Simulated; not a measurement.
# H6PtC2: what a guessed cell relaxes into, part 2 of 3

Where does this trial cell of H6PtC2 go when cell and atoms are let free?

DFT PBE, scalar-relativistic, plane waves, PAW. The steps go on from the part before.

**4. Another rough relaxation**

The end of the coarse run is made exact in the group found at a tolerance of 0.06 Å and reduced to its primitive cell.

File input.yaml:

```yaml
crystal:
  lattice:
    - [0.0, 2.9210803698, 2.9210803698]
    - [2.9210803698, 0.0, 2.9210803698]
    - [2.9210803698, 2.9210803698, 0.0]
  atoms:
    - { symbol: H, position: [0.3148792174, 0.3148792174, 0.6851207826] }
    - { symbol: H, position: [0.6851207826, 0.3148792174, 0.6851207826] }
    - { symbol: H, position: [0.3148792174, 0.6851207826, 0.6851207826] }
    - { symbol: H, position: [0.6851207826, 0.6851207826, 0.3148792174] }
    - { symbol: H, position: [0.3148792174, 0.6851207826, 0.3148792174] }
    - { symbol: H, position: [0.6851207826, 0.3148792174, 0.3148792174] }
    - { symbol: Pt, position: [0.0, 0.0, 0.0] }
    - { symbol: C, position: [0.75, 0.75, 0.75] }
    - { symbol: C, position: [0.25, 0.25, 0.25] }
basis:
  ecutwfc: 420
kpoints:
  mp_grid: { grid: [6, 6, 6] }
hamiltonian:
  xc: pbe
scf:
  occupations: { method: gaussian, width: 0.1 }
  lower_state_search: "off"
output:
  forces: true
  stress: true
  eigenvalues: true
relax:
  adjacent_minimum: "off"
  f_tol: 0.04
  max_steps: 70
  cell: { stress_tol: 0.4 }
```

Command:

```console
$ dft run input.yaml --threads 1 --pin off --max-ram 2560MiB --backend cpu --events-out ev --progress --plain --runs-dir out
```

What it wrote, shortened:

```text
[...]
relax step   3: F+E_penalty+E_count = -13105.43320999 eV  Δ(F+E_penalty+E_count) = -4.682e-4 eV  max|allowed force component| = 8.647e-4 eV/Å  Δτ_max = 0.0000 Å  P = +0.034 GPa  Ω = 50.070 Å³  stress off target by 3.40e-2 GPa  SCF on the basis re-selected at this cell (its energy is not [...]
SCF converged after 7 iterations
Free energy (F): -13105.433210 eV
[...]
E sigma→0 (E₀):  -13105.427246 eV
[...]
    - { symbol: H, position: [0.6880196258261185, 0.6880196258261185, 0.31198037417388147] }
    - { symbol: H, position: [0.31198037417388136, 0.6880196258261186, 0.31198037417388136] }
    - { symbol: H, position: [0.6880196258261186, 0.31198037417388136, 0.31198037417388136] }
    - { symbol: Pt, position: [6.598485097467855e-20, 6.59848509746786e-20, -6.598485097467855e-20] }
    - { symbol: C, position: [0.75, 0.75, 0.75] }
    - { symbol: C, position: [0.25, 0.25, 0.25] }
```

Run time: 4.3 s. Hardware: 1 thread of Intel Xeon at 2.70GHz, shared host; peak memory 0.35 GiB.

**5. Full relaxation**

The end of the coarse run is made exact in the group found at a tolerance of 0.06 Å and reduced to its primitive cell.

File input.yaml:

```yaml
crystal:
  lattice:
    - [0.0, 2.9253826327, 2.9253826327]
    - [2.9253826327, 0.0, 2.9253826327]
    - [2.9253826327, 2.9253826327, 0.0]
  atoms:
    - { symbol: H, position: [0.3119803742, 0.3119803742, 0.6880196258] }
    - { symbol: H, position: [0.6880196258, 0.3119803742, 0.6880196258] }
    - { symbol: H, position: [0.3119803742, 0.6880196258, 0.6880196258] }
    - { symbol: H, position: [0.6880196258, 0.6880196258, 0.3119803742] }
    - { symbol: H, position: [0.3119803742, 0.6880196258, 0.3119803742] }
    - { symbol: H, position: [0.6880196258, 0.3119803742, 0.3119803742] }
    - { symbol: Pt, position: [0.0, 0.0, 0.0] }
    - { symbol: C, position: [0.75, 0.75, 0.75] }
    - { symbol: C, position: [0.25, 0.25, 0.25] }
basis:
  ecutwfc: 420
kpoints:
  mp_grid: { grid: [12, 12, 12] }
hamiltonian:
  xc: pbe
scf:
  occupations: { method: gaussian, width: 0.1 }
output:
  forces: true
  stress: true
  eigenvalues: true
  write_density: true
  write_potential: true
  elf: true
  volumetric_format: npy
relax:
  adjacent_minimum: "off"
  f_tol: 0.01
  max_steps: 80
  cell: { stress_tol: 0.05 }
```

Command:

```console
$ dft run input.yaml --threads 1 --pin off --max-ram 2560MiB --backend cpu --events-out ev --progress --plain --runs-dir out
```

What it wrote:

```text
Warning: RAYON_NUM_THREADS=1 ignored (pool sized by the plan → 1); use --threads N
[... 10 set-up lines as earlier in the session ...]
Crystal: 9 atoms, lattice volume = 50.070 Å³
Basis set: ecut = 420 eV, 941 PW (Γ), exchange–correlation on 60×60×60 points (8 copies of the dense FFT grid, shifted against one another)
Bands: 25, of which v1, the nominal top of the filled ones, is band 16 counted from 1 (15 counted from 0)
[... 1 set-up line as earlier in the session ...]
Space group: Fm-3m (ITA 225), of the structure as read, at distance tolerance 3.7e-5 Å
k-points: 72 of 1728
[... 10 set-up lines as earlier in the session ...]
SCF iter   1: F=—  HF=-13105.460067 eV  |F-HF|=—  |Δ(HF+E_count)|=         —  Δρ=1.67e-2  dr2=2.72e-1  ethr=1.77e-3  ⟨swp⟩=5.1  Hψ=7453  notcnv=0  defer=1
preconditioner: auto → Kerker (q_TF=auto, 2.532 Å⁻¹)  [metal: Δε(μ)=0.025 eV  Ē_g=10.518 eV  σ=0.100 eV  W_gap=0.14  n_scr=14 (ndim 8)  ℏωp=25.7 eV  f_vac=0.000  D(μ)=3.11/eV (n_scr^D=26)]
SCF iter   2: F=—  HF=-13105.430308 eV  |F-HF|=—  |Δ(HF+E_count)|=   2.98e-2  Δρ=9.01e-3  dr2=8.51e-2  ethr=8.49e-4  ⟨swp⟩=1.0  Hψ=2377  notcnv=0  defer=5
SCF iter   3: F=—  HF=-13105.413937 eV  |F-HF|=—  |Δ(HF+E_count)|=   1.64e-2  Δρ=1.58e-3  dr2=2.37e-3  ethr=2.66e-4  ⟨swp⟩=1.2  Hψ=1791  notcnv=0  defer=5
SCF iter   4: F=—  HF=-13105.413251 eV  |F-HF|=—  |Δ(HF+E_count)|=   6.86e-4  Δρ=2.46e-4  dr2=2.13e-5  ethr=7.42e-6  ⟨swp⟩=2.4  Hψ=2385  notcnv=0  defer=5
SCF iter   5: F=—  HF=-13105.413253 eV  |F-HF|=—  |Δ(HF+E_count)|=   1.90e-6  Δρ=5.19e-5  dr2=1.01e-6  ethr=6.66e-8  ⟨swp⟩=2.4  Hψ=2777  notcnv=0  defer=5
SCF iter   6: F=-13105.413253 eV  HF=-13105.413253 eV  |F-HF|=5.69e-8  |Δ(HF+E_count)|=   1.34e-7  Δρ=1.39e-5  dr2=8.92e-8  ethr=3.13e-10  ⟨swp⟩=11.2  Hψ=11485  notcnv=0
SCF 1 converged in 6 iterations: F = -13105.413253 eV  dr2 = 8.92e-8
relax step   1: F+E_penalty+E_count = -13105.41325329 eV  Δ(F+E_penalty+E_count) = +0.000e0 eV  max|allowed force component| = 4.513e-2 eV/Å  Δτ_max = 0.0000 Å  P = +0.519 GPa  Ω = 50.070 Å³  (6 SCF iters, dr2 threshold 1.00e-7 eV, accepted)
Crystal: 9 atoms, lattice volume = 50.841 Å³
Basis set: ecut = 420 eV, 965 PW (Γ), exchange–correlation on 60×60×60 points (8 copies of the dense FFT grid, shifted against one another)
[... 2 set-up lines as earlier in the session ...]
iter 1 solved again at ethr=4.35e-5 eV; its pass at ethr=3.10e-3 eV (dr2=1.39e-2 eV) is discarded
SCF iter   1: F=—  HF=-13105.416536 eV  |F-HF|=—  |Δ(HF+E_count)|=         —  Δρ=3.97e-3  dr2=1.46e-2  ethr=4.35e-5  ⟨swp⟩=1.0  Hψ=8831  notcnv=0
preconditioner: auto → Kerker (q_TF=auto, 2.526 Å⁻¹)  [metal: Δε(μ)=0.022 eV  Ē_g=10.493 eV  σ=0.100 eV  W_gap=0.12  n_scr=14 (ndim 8)  ℏωp=25.5 eV  f_vac=0.000  D(μ)=3.23/eV (n_scr^D=26)]
SCF iter   2: F=—  HF=-13105.414945 eV  |F-HF|=—  |Δ(HF+E_count)|=   1.59e-3  Δρ=2.30e-3  dr2=5.06e-3  ethr=4.35e-5  ⟨swp⟩=1.0  Hψ=1800  notcnv=0
SCF iter   3: F=—  HF=-13105.413958 eV  |F-HF|=—  |Δ(HF+E_count)|=   9.86e-4  Δρ=2.80e-4  dr2=5.37e-5  ethr=1.58e-5  ⟨swp⟩=1.0  Hψ=1800  notcnv=0
SCF iter   4: F=—  HF=-13105.413941 eV  |F-HF|=—  |Δ(HF+E_count)|=   1.78e-5  Δρ=5.30e-5  dr2=1.61e-6  ethr=1.68e-7  ⟨swp⟩=2.5  Hψ=2717  notcnv=0
iter 5 did not close the SCF: its close was put off for the readings that it lacked (scf_convergence_deferred on its scf_iter line)
SCF iter   5: F=-13105.413941 eV  HF=-13105.413941 eV  |F-HF|=1.18e-8  |Δ(HF+E_count)|=   8.96e-8  Δρ=1.02e-5  dr2=4.28e-8  ethr=5.03e-9  ⟨swp⟩=2.3  Hψ=2422  notcnv=0
SCF iter   6: F=-13105.413941 eV  HF=-13105.413941 eV  |F-HF|=3.58e-10  |Δ(HF+E_count)|=   4.31e-9  Δρ=1.92e-6  dr2=8.21e-10  ethr=1.34e-10  ⟨swp⟩=4.5  Hψ=8561  notcnv=0
SCF 2 converged in 6 iterations: F = -13105.413941 eV  dr2 = 8.21e-10
relax step   2: F+E_penalty+E_count = -13105.41394055 eV  Δ(F+E_penalty+E_count) = -6.873e-4 eV  max|allowed force component| = 1.748e-2 eV/Å  Δτ_max = 0.0172 Å  P = -0.649 GPa  Ω = 50.841 Å³  energy of the carried Pulay correction = -2.026e-3 eV  (6 SCF iters, dr2 threshold 6.74e-7 eV, accepted)
Crystal: 9 atoms, lattice volume = 50.616 Å³
iter 1 solved again at ethr=2.64e-6 eV; its pass at ethr=3.10e-3 eV (dr2=8.46e-4 eV) is discarded
SCF iter   1: F=—  HF=-13105.415033 eV  |F-HF|=—  |Δ(HF+E_count)|=         —  Δρ=1.05e-3  dr2=8.74e-4  ethr=2.64e-6  ⟨swp⟩=1.0  Hψ=7085  notcnv=0
preconditioner: auto → Kerker (q_TF=auto, 2.528 Å⁻¹)  [metal: Δε(μ)=0.025 eV  Ē_g=10.515 eV  σ=0.100 eV  W_gap=0.14  n_scr=14 (ndim 8)  ℏωp=25.6 eV  f_vac=0.000  D(μ)=3.27/eV (n_scr^D=26)]
SCF iter   2: F=—  HF=-13105.414939 eV  |F-HF|=—  |Δ(HF+E_count)|=   9.42e-5  Δρ=5.64e-4  dr2=2.55e-4  ethr=2.64e-6  ⟨swp⟩=1.0  Hψ=1800  notcnv=0
SCF iter   3: F=—  HF=-13105.414901 eV  |F-HF|=—  |Δ(HF+E_count)|=   3.87e-5  Δρ=7.45e-5  dr2=2.39e-6  ethr=7.95e-7  ⟨swp⟩=1.0  Hψ=1800  notcnv=0
iter 4 did not close the SCF: its close was put off for the readings that it lacked (scf_convergence_deferred on its scf_iter line)
SCF iter   4: F=-13105.414900 eV  HF=-13105.414900 eV  |F-HF|=1.43e-7  |Δ(HF+E_count)|=   3.91e-7  Δρ=1.80e-5  dr2=1.90e-7  ethr=7.46e-9  ⟨swp⟩=2.1  Hψ=2903  notcnv=0
iter 5 did not close the SCF: its close was put off for the readings that it lacked (scf_convergence_deferred on its scf_iter line)
SCF iter   5: F=-13105.414900 eV  HF=-13105.414900 eV  |F-HF|=9.42e-9  |Δ(HF+E_count)|=   2.43e-8  Δρ=5.72e-6  dr2=1.48e-8  ethr=5.93e-10  ⟨swp⟩=2.5  Hψ=2898  notcnv=0
SCF iter   6: F=-13105.414900 eV  HF=-13105.414900 eV  |F-HF|=5.64e-11  |Δ(HF+E_count)|=   3.60e-9  Δρ=8.01e-7  dr2=2.61e-10  ethr=4.62e-11  ⟨swp⟩=4.3  Hψ=8345  notcnv=0
SCF 3 converged in 6 iterations: F = -13105.414900 eV  dr2 = 2.61e-10
relax step   3: F+E_penalty+E_count = -13105.41490009 eV  Δ(F+E_penalty+E_count) = -9.595e-4 eV  max|allowed force component| = 9.048e-3 eV/Å  Δτ_max = 0.0019 Å  P = +0.189 GPa  Ω = 50.616 Å³  energy of the carried Pulay correction = -1.439e-3 eV  (6 SCF iters, dr2 threshold 9.00e-7 eV, accepted)
Crystal: 9 atoms, lattice volume = 50.644 Å³
iter 1 solved again at ethr=5.04e-8 eV; its pass at ethr=3.10e-3 eV (dr2=1.61e-5 eV) is discarded
SCF iter   1: F=—  HF=-13105.414886 eV  |F-HF|=—  |Δ(HF+E_count)|=         —  Δρ=2.12e-4  dr2=1.75e-5  ethr=5.04e-8  ⟨swp⟩=1.6  Hψ=7731  notcnv=0
preconditioner: auto → Kerker (q_TF=auto, 2.527 Å⁻¹)  [metal: Δε(μ)=0.025 eV  Ē_g=10.511 eV  σ=0.100 eV  W_gap=0.14  n_scr=14 (ndim 8)  ℏωp=25.6 eV  f_vac=0.000  D(μ)=3.25/eV (n_scr^D=26)]
SCF iter   2: F=—  HF=-13105.414882 eV  |F-HF|=—  |Δ(HF+E_count)|=   4.14e-6  Δρ=1.19e-4  dr2=4.88e-6  ethr=5.04e-8  ⟨swp⟩=1.0  Hψ=1800  notcnv=0
SCF iter   3: F=—  HF=-13105.414881 eV  |F-HF|=—  |Δ(HF+E_count)|=   8.43e-7  Δρ=1.66e-5  dr2=1.03e-7  ethr=1.53e-8  ⟨swp⟩=1.0  Hψ=1800  notcnv=0
iter 4 did not close the SCF: its close was put off for the readings that it lacked (scf_convergence_deferred on its scf_iter line)
SCF iter   4: F=-13105.414881 eV  HF=-13105.414881 eV  |F-HF|=3.29e-10  |Δ(HF+E_count)|=   2.12e-8  Δρ=2.96e-6  dr2=2.80e-9  ethr=3.21e-10  ⟨swp⟩=1.3  Hψ=2078  notcnv=0
iter 5 did not close the SCF: its close was put off for the readings that it lacked (scf_convergence_deferred on its scf_iter line)
SCF iter   5: F=-13105.414881 eV  HF=-13105.414881 eV  |F-HF|=1.07e-10  |Δ(HF+E_count)|=  3.64e-11  Δρ=5.57e-7  dr2=1.68e-10  ethr=8.76e-12  ⟨swp⟩=2.7  Hψ=3033  notcnv=0
SCF iter   6: F=-13105.414881 eV  HF=-13105.414881 eV  |F-HF|=3.64e-12  |Δ(HF+E_count)|=  1.09e-11  Δρ=9.25e-8  dr2=4.17e-12  ethr=1.00e-12  ⟨swp⟩=4.0  Hψ=6841  notcnv=0
SCF 4 converged in 6 iterations: F = -13105.414881 eV  dr2 = 4.17e-12
relax step   4: F+E_penalty+E_count = -13105.41488106 eV  Δ(F+E_penalty+E_count) = +1.902e-5 eV  max|allowed force component| = 2.586e-4 eV/Å  Δτ_max = 0.0014 Å  P = -0.004 GPa  Ω = 50.644 Å³  energy of the carried Pulay correction = -1.512e-3 eV  (6 SCF iters, accepted)
[... 1 set-up line as earlier in the session ...]
iter 1 solved again at ethr=5.74e-8 eV; its pass at ethr=3.10e-3 eV (dr2=1.84e-5 eV) is discarded
SCF iter   1: F=—  HF=-13105.416510 eV  |F-HF|=—  |Δ(HF+E_count)|=         —  Δρ=8.74e-5  dr2=2.69e-7  ethr=5.74e-8  ⟨swp⟩=3.0  Hψ=11784  notcnv=0
SCF iter   2: F=—  HF=-13105.416516 eV  |F-HF|=—  |Δ(HF+E_count)|=   5.60e-6  Δρ=4.55e-5  dr2=7.39e-8  ethr=8.41e-10  ⟨swp⟩=2.2  Hψ=2690  notcnv=0
SCF iter   3: F=—  HF=-13105.416518 eV  |F-HF|=—  |Δ(HF+E_count)|=   2.29e-6  Δρ=1.34e-6  dr2=3.06e-10  ethr=2.31e-10  ⟨swp⟩=2.0  Hψ=2680  notcnv=0
iter 4 did not close the SCF: its close was put off for the readings that it lacked (scf_convergence_deferred on its scf_iter line)
SCF iter   4: F=-13105.416518 eV  HF=-13105.416518 eV  |F-HF|=7.28e-12  |Δ(HF+E_count)|=  6.18e-10  Δρ=1.55e-7  dr2=1.24e-11  ethr=1.00e-12  ⟨swp⟩=2.6  Hψ=2912  notcnv=0
iter 5 did not close the SCF: its close was put off for the readings that it lacked (scf_convergence_deferred on its scf_iter line)
SCF iter   5: F=-13105.416518 eV  HF=-13105.416518 eV  |F-HF|=5.46e-12  |Δ(HF+E_count)|=  3.64e-12  Δρ=2.82e-8  dr2=5.15e-13  ethr=1.00e-12  ⟨swp⟩=1.0  Hψ=1800  notcnv=0
iter 6 did not close the SCF: its close was put off for the readings that it lacked (scf_convergence_deferred on its scf_iter line)
SCF iter   6: F=-13105.416518 eV  HF=-13105.416518 eV  |F-HF|=1.82e-12  |Δ(HF+E_count)|=  3.64e-12  Δρ=6.46e-9  dr2=1.96e-14  ethr=1.00e-12  ⟨swp⟩=1.0  Hψ=1800  notcnv=0
iter 7 did not close the SCF: its close was put off for the readings that it lacked (scf_convergence_deferred on its scf_iter line)
SCF iter   7: F=-13105.416518 eV  HF=-13105.416518 eV  |F-HF|=0.00e0  |Δ(HF+E_count)|=  3.64e-12  Δρ=1.93e-9  dr2=2.32e-15  ethr=1.00e-12  ⟨swp⟩=1.0  Hψ=1800  notcnv=0
SCF iter   8: F=-13105.416518 eV  HF=-13105.416518 eV  |F-HF|=1.09e-11  |Δ(HF+E_count)|=  3.64e-12  Δρ=2.84e-10  dr2=1.52e-17  ethr=1.00e-12  ⟨swp⟩=1.2  Hψ=3934  notcnv=0
SCF 5 converged in 8 iterations: F = -13105.416518 eV  dr2 = 1.52e-17
relax step   5: F+E_penalty+E_count = -13105.41651805 eV  Δ(F+E_penalty+E_count) = -1.637e-3 eV  max|allowed force component| = 5.384e-4 eV/Å  Δτ_max = 0.0000 Å  P = +0.020 GPa  Ω = 50.644 Å³  stress off target by 1.99e-2 GPa  SCF on the basis re-selected at this cell (its energy is not comparable with the rows above)  (8 SCF iters)
basis re-selected at this cell: Δ(F+E_penalty+E_count) = -1.637e-3 eV, ΔP = +0.024 GPa vs the last step (what re-selecting the basis moved, of the pressure what is left beyond the Pulay correction that the steps carried, after the strain that the cell walked since its last selection, with what the two solves' SCF thresholds leave and, on support functions, any second-order correction that the steps lacked; it is no measure of the basis error at this ecutwfc). This SCF's stress stands 1.99e-2 GPa from its target on what of the cell is left free (relax.cell.stress_tol is 5.00e-2 GPa) and its largest allowed force component is 5.38e-4 eV/Å (relax.f_tol is 1.00e-2 eV/Å): within both
SCF converged after 8 iterations
Free energy (F): -13105.416518 eV
Harris-Foulkes:  -13105.416518 eV  (|F-HF|=1.09e-11)
Internal energy: -13105.400272 eV  (E = F + TS)
E sigma→0 (E₀):  -13105.408395 eV
Entropy (-TS):   -0.016246 eV (-1.805 meV/atom)
Fermi energy:    11.389786 eV
--- Per-component energies (eV) ---
  E_band       = -310.810400
  E_kinetic    = 863.861183
  E_local      = -2469.353147  (includes V_loc(G=0)·N_el)
  E_nonlocal   = 263.137834
  E_hartree    = 906.758978
  E_xc         = -405.715674
  E_vxc        = -484.047724  (∫ρ·V_xc dr)
  E_paw        = -9649.546969  (= ΣΔE_a)
  E_vpaw       = -297.920722  (= ΣTr[D̂ρ^β])
  E_aug_tail   = -0.005780  (compensation charges beyond the density's cutoff)
  E_ewald      = -2614.536697
  E_smearing   = -0.016246  (= −TS)
  E_closure    = -0.000000  (closes the sum)
  Σ components = -13105.416518   (vs F -13105.416518, Δ=0.00e0)
--- Forces (eV/Å), atoms counted from 1 ---
  atom   1  H      0.00000000     0.00000000     0.00053844
  atom   2  H     -0.00000000    -0.00053844    -0.00000000
  atom   3  H     -0.00053844     0.00000000    -0.00000000
  atom   4  H     -0.00000000    -0.00000000    -0.00053844
  atom   5  H      0.00000000     0.00053844     0.00000000
  atom   6  H      0.00053844    -0.00000000     0.00000000
  atom   7  Pt     0.00000000    -0.00000000     0.00000000
  atom   8  C      0.00000000     0.00000000     0.00000000
  atom   9  C     -0.00000000    -0.00000000    -0.00000000
  max |Σ_I F_I| component: 9.76e-18 eV/Å
--- Stress (GPa, compression-positive) ---
        0.019890      -0.000000      -0.000000
       -0.000000       0.019890      -0.000000
       -0.000000       0.000000       0.019890
  P = ⅓ Tr σ = 0.0199 GPa (0.199 kbar)
--- Band table (eV; the first three rows and the last of 72) ---
  k-point 0: bands = ["-88.8647", "-43.0607", "-43.0607", "-43.0607", "-4.1931", "2.9859", "4.8127", "4.8127", "4.8127", "5.0014", "5.0014", "7.3711", "8.1088", "8.1088", "8.1088", "10.9495", "10.9495", "10.9495", "12.0225", "12.0225", "12.0225", "15.2881", "17.8822", "17.8822", "25.6454"]
  k-point 1: bands = ["-88.8647", "-43.0609", "-43.0607", "-43.0607", "-4.1056", "2.7015", "4.7763", "4.7763", "4.9501", "4.9501", "5.0394", "6.8338", "8.3228", "8.3228", "8.4252", "10.6760", "10.7607", "10.7607", "12.1656", "12.1656", "12.4177", "15.7092", "17.8193", "17.8193", "25.2343"]
  k-point 2: bands = ["-88.8647", "-43.0615", "-43.0608", "-43.0608", "-3.8453", "2.0892", "4.4808", "4.4808", "5.0880", "5.0880", "5.1391", "6.6308", "7.9095", "8.7881", "8.7881", "10.4148", "10.4148", "11.2391", "12.4479", "12.4479", "12.7339", "16.7630", "17.6197", "17.6197", "24.3102"]
  k-point 71: bands = ["-88.8647", "-43.0628", "-43.0628", "-43.0619", "-0.0592", "-0.0592", "0.0590", "2.2528", "5.2248", "5.9683", "5.9683", "6.6211", "6.9143", "9.3351", "9.3351", "10.7249", "11.8239", "13.1416", "13.4319", "14.1552", "14.1552", "15.8779", "16.0883", "22.9801", "22.9801"]
--- Relaxed structure (4 steps of the walk, 4 accepted, 1 SCFs on fresh bases) ---
  F+E_penalty+E_count = -13105.41651805 eV   max|allowed force component| = 5.384e-4 eV/Å   (the final SCF, on the basis selected at the relaxed cell)
  cell:  # Å, volume = 50.6444 Å³
    - [-6.974290470025838e-34, 2.936526049764201, 2.936526049764201]
    - [2.936526049764201, -1.2244815916552213e-33, 2.936526049764201]
    - [2.936526049764201, 2.936526049764201, -9.09205447119807e-34]
  atoms:
    - { symbol: H, position: [0.3089587803730726, 0.3089587803730726, 0.6910412196269273] }
    - { symbol: H, position: [0.6910412196269273, 0.3089587803730727, 0.6910412196269273] }
    - { symbol: H, position: [0.3089587803730727, 0.6910412196269273, 0.6910412196269273] }
    - { symbol: H, position: [0.6910412196269273, 0.6910412196269273, 0.3089587803730727] }
    - { symbol: H, position: [0.3089587803730726, 0.6910412196269273, 0.3089587803730727] }
    - { symbol: H, position: [0.6910412196269273, 0.3089587803730726, 0.3089587803730727] }
    - { symbol: Pt, position: [-2.882591654683183e-20, -2.882591654683183e-20, -3.706189270306946e-20] }
    - { symbol: C, position: [0.7500000000000001, 0.7500000000000001, 0.7500000000000001] }
    - { symbol: C, position: [0.25, 0.25, 0.25] }
```

Run time: 28 s. Hardware: 1 thread of Intel Xeon at 2.70GHz, shared host; peak memory 0.41 GiB.

The steps of the relaxation:

```csv
step,energy from step 1 (eV/cell),largest force component (eV/Å),pressure (GPa),volume (Å³)
1,0.0000,0.0451,0.52,50.07
2,-0.0007,0.0175,-0.65,50.84
3,-0.0016,0.0090,0.19,50.62
4,-0.0016,0.0003,0.00,50.64
5,-0.0033,0.0005,0.02,50.64
```

Step 1 is the start. Step 5 repeats the geometry before it on a plane-wave basis chosen anew for that cell, so its energy need not be comparable with the rows above.

Lengths and angles in the start's conventional setting:

|  | before | after | change |
| --- | --- | --- | --- |
| a (Å) | 5.851 | 5.873 | +0.4 % |
| b (Å) | 5.851 | 5.873 | +0.4 % |
| c (Å) | 5.851 | 5.873 | +0.4 % |
| volume (Å³/atom) | 5.56 | 5.63 | +1.1 % |
| shortest distance (Å) | 1.556 | 1.587 | +2.0 % |
| space group (0.01 Å) | Fm-3m | Fm-3m | same |

Forces and stress were held to the start's 48 operations: a distortion of lower symmetry was not tested.

Axes a, b and c in the maps are those of this run's conventional cell (a, b, c = 5.873, 5.873, 5.873 Å).

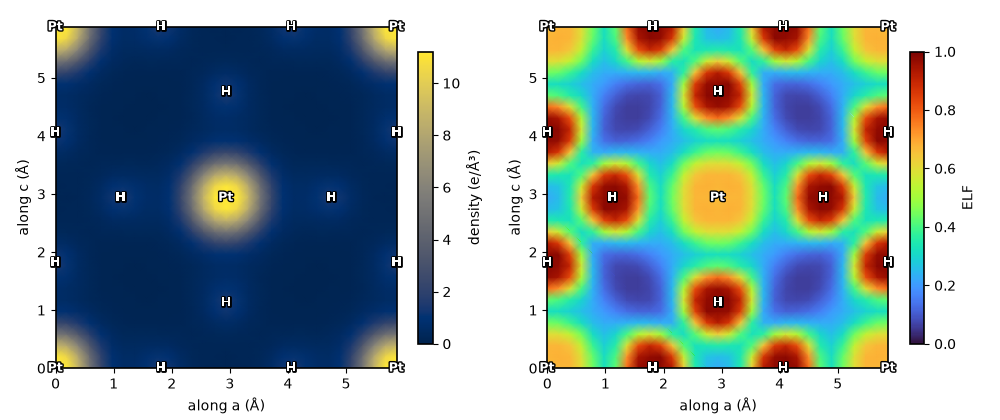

Density (left) and ELF (right) in a lattice plane of the grid's cell (edges 5.87 and 5.87 Å, at 0.000 of the third edge), which holds H and Pt. Only atoms in the plane are labelled. Both are smooth fields of the valence electrons: close to the nuclei they are not physical.

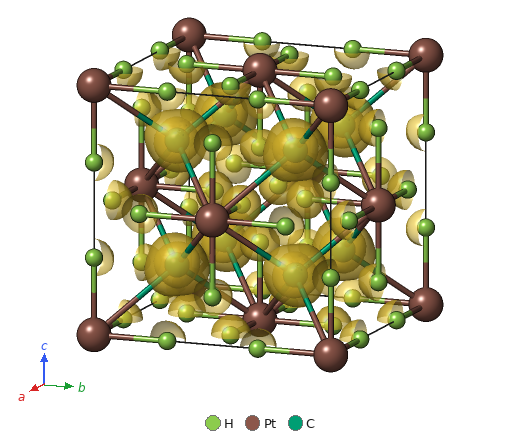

Surface of ELF = 0.79, drawn in one cell.

The highest ELF values outside the cores: 0.98 at H; 0.85 in the shell around C, 0.6 Å from C.

(Continued in part 3 of 3.)
